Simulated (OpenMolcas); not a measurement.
**HF/def2-SVP run of AsH3 (arsine)**

Aim: the energy change on altering one bond length of AsH3 (arsine) at HF/def2-SVP, from 2 runs. 

The results are computed with OpenMolcas 26.06.

**Experimental background.**

From NIST CCCBDB, for the gas: dipole moment 0.2 D.

The runs below are set against these values where they give the same quantity.

## Step 1: Starting point

The species is AsH3 (4 atoms), meant as a singlet with charge 0. As SMILES, `[AsH3]`. The shape is that of a PBE0-D4/def2-TZVP optimisation.

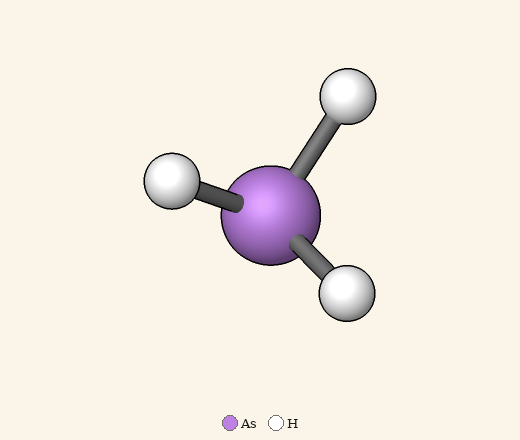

The structure, seen from a chosen angle (arsenic purple, hydrogen white).

## Step 2: The energy at HF/def2-SVP

mol.xyz

```xyz
4

As    -0.215800     0.487600    -0.346000
H      0.349900     0.630300     1.059400
H     -1.068000    -0.705500     0.061100
H      0.933900    -0.412500    -0.774500
```

job.inp

```
* AsH3 Hartree-Fock
>>> EXPORT MOLCAS_PRINT=2

&GATEWAY
  BasLib
  $CurrDir
  Coord
  mol.xyz
  Basis
  def2-SVP
  Group
  NoSym

&SEWARD

&SCF
  PrOrbitals
  0
```

The basis set def2-SVP is read from a file made from the Basis Set Exchange's data (not shown).

The run is started by

```sh
$ export MOLCAS_MEM=1860
$ pymolcas job.inp > job.log
```

What it wrote:

```text
--- Start Module: gateway ---
[...]
--- Stop Module: gateway /rc=_RC_ALL_IS_WELL_ ---
--- Start Module: seward ---
[...]
      Basis functions           47
--- Stop Module: seward /rc=_RC_ALL_IS_WELL_ ---
--- Start Module: scf ---
[...]
       Convergence after   9 Iterations
[...]
::    Total SCF energy                              -2235.6509114036
[...]
      Total spin, S                                     0.0000000000
[...]
      Total electronic charge=   36.000000
      Total            charge=   -0.000000
[...]
      Dipole Moment (debye):
      Origin of the operator (angstrom)=   -0.2046    0.4624   -0.3281
                   X=  1.4294E-01               Y= -3.2313E-01               Z=  2.2927E-01           Total=  4.2120E-01
      Quadrupole Moment (debye*angstrom):
[...]
--- Stop Module: scf /rc=_RC_ALL_IS_WELL_ ---
[...]
```

Wall time 1.6 s (1 thread of Arm Neoverse V2, shared host); peak memory 0.38 GiB.

## Step 3: The distorted shape

mol.xyz

```xyz
4

As    -0.781510     0.344897    -1.751425
H      0.349900     0.630300     1.059400
H     -1.633710    -0.848203    -1.344325
H      0.368190    -0.555203    -2.179925
```

job.inp

```
&GATEWAY
 BASLIB = $CurrDir
 COORD = mol.xyz
 BASIS = def2-SVP
 GROUP = NoSym

&SEWARD

&SCF
 PRORBITALS = 0
```

The basis set def2-SVP is read from a file made from the Basis Set Exchange's data (not shown).

The run is started by

```sh
$ export MOLCAS_MEM=1860
$ pymolcas job.inp > job.log
```

What it wrote:

```text
--- Start Module: gateway ---
[...]
--- Stop Module: gateway /rc=_RC_ALL_IS_WELL_ ---
--- Start Module: seward ---
[...]
      Basis functions           47
--- Stop Module: seward /rc=_RC_ALL_IS_WELL_ ---
--- Start Module: scf ---
[...]
       Convergence after  12 Iterations
[...]
::    Total SCF energy                              -2235.4828090182
[...]
      Total spin, S                                     0.0000000000
[...]
      Total electronic charge=   36.000000
      Total            charge=   -0.000000
[...]
      Dipole Moment (debye):
      Origin of the operator (angstrom)=   -0.7630    0.3215   -1.7154
                   X= -9.8327E-01               Y= -9.2490E-01               Z= -2.6800E+00           Total=  3.0008E+00
      Quadrupole Moment (debye*angstrom):
[...]
--- Stop Module: scf /rc=_RC_ALL_IS_WELL_ ---
[...]
```

Run time: 1.6 s. Hardware: 1 thread of Arm Neoverse V2, shared host; peak memory 0.38 GiB.

## Step 4: Summary of results

At HF/def2-SVP:

```
                                                          quantity           value
                                         first shape: total energy  -2235.65091 Eh
                                        first shape: dipole moment          0.42 D
                                          first shape: HOMO energy       -10.36 eV
                                          first shape: LUMO energy         4.15 eV
                                        first shape: HOMO–LUMO gap        14.51 eV
                                     distorted shape: total energy  -2235.48281 Eh
                                    distorted shape: dipole moment          3.00 D
                                      distorted shape: HOMO energy        -8.29 eV
                                      distorted shape: LUMO energy        -1.16 eV
                                    distorted shape: HOMO–LUMO gap         7.13 eV
energy change with the As1–H2 bond stretched from 1.522 to 3.043 Å        4.574 eV
```

**Reading.** One bond (distorted shape) is far stretched, which a spin-restricted single reference describes badly; a broken-symmetry solution may lie lower. With the As1–H2 bond stretched from 1.522 to 3.043 Å the energy rises by 4.57 eV (441 kJ/mol). The first shape isn't relaxed at this level, so the change isn't measured from a minimum. A restricted reference can't describe the breaking bond well at this length. The measured dipole moment is 0.20 D (NIST CCCBDB); the computed value is 0.22 D (111 %) too high.
